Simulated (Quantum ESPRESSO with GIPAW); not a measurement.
# K₂CaC₂O₆: ¹³C shift tensor and powder pattern

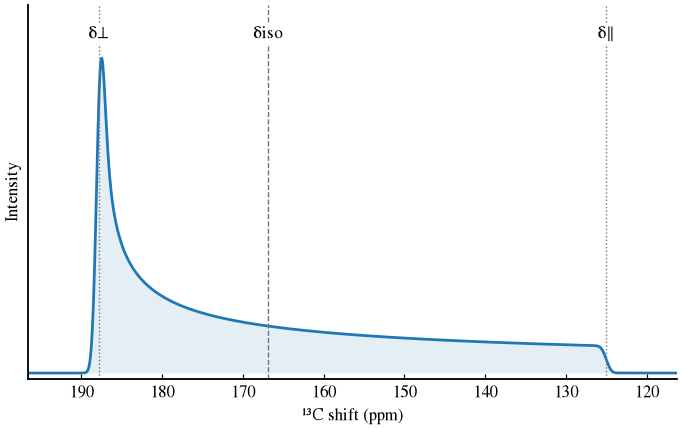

K₂CaC₂O₆ in the trigonal space group R3̄m. GIPAW with PBEsol, as programmed for Quantum ESPRESSO, gave the shielding tensors, after the atoms had been relaxed in the given cell. A straight line, fitted to 6 measured shifts of other solids with a scatter of 0.8 ppm, turns shielding into shift; the zero is tetramethylsilane. The plot shows what the C site would give in a powder that doesn't spin, from the shielding tensor alone; couplings to other nuclei are left out, and 1.1 ppm of broadening is added.

Each C atom has three O at 1.30 Å. Two of the three principal shifts coincide, so the pattern has one high edge at δ⊥ = 187.9 ppm, where the field lies across the unique axis, and runs out at δ∥ = 125.0 ppm, where it lies along it. Far more crystallites have the axis across the field than along it, which is why the edge at δ⊥ is the high one. The span is 62.9 ppm and the skew 1.00; the mean of the three, 166.9 ppm, is where the line stands under fast magic-angle spinning. The most shielded direction (δ₃₃) stands at right angles to the plane of the three O neighbours.

Values given without a source come from calculations.

Wall times in the study that this comes from, which may hold more runs than are used here (PBEsol, K2CaC2O6, 11 atoms, k-mesh 4×4×4, cutoff 55 Ry), all on 4 MPI ranks of Arm Neoverse V2, shared host:

| program | run | wall time |
| --- | --- | --- |
| Quantum ESPRESSO | SCF | 2.6 min |
| Quantum ESPRESSO's gipaw.x | NMR shieldings | 11 min |

Each time is that of one step. Some steps read the files of earlier runs, which need not all be listed here.

[This study's Quantum ESPRESSO runs used a patched development version (8.0dev).]
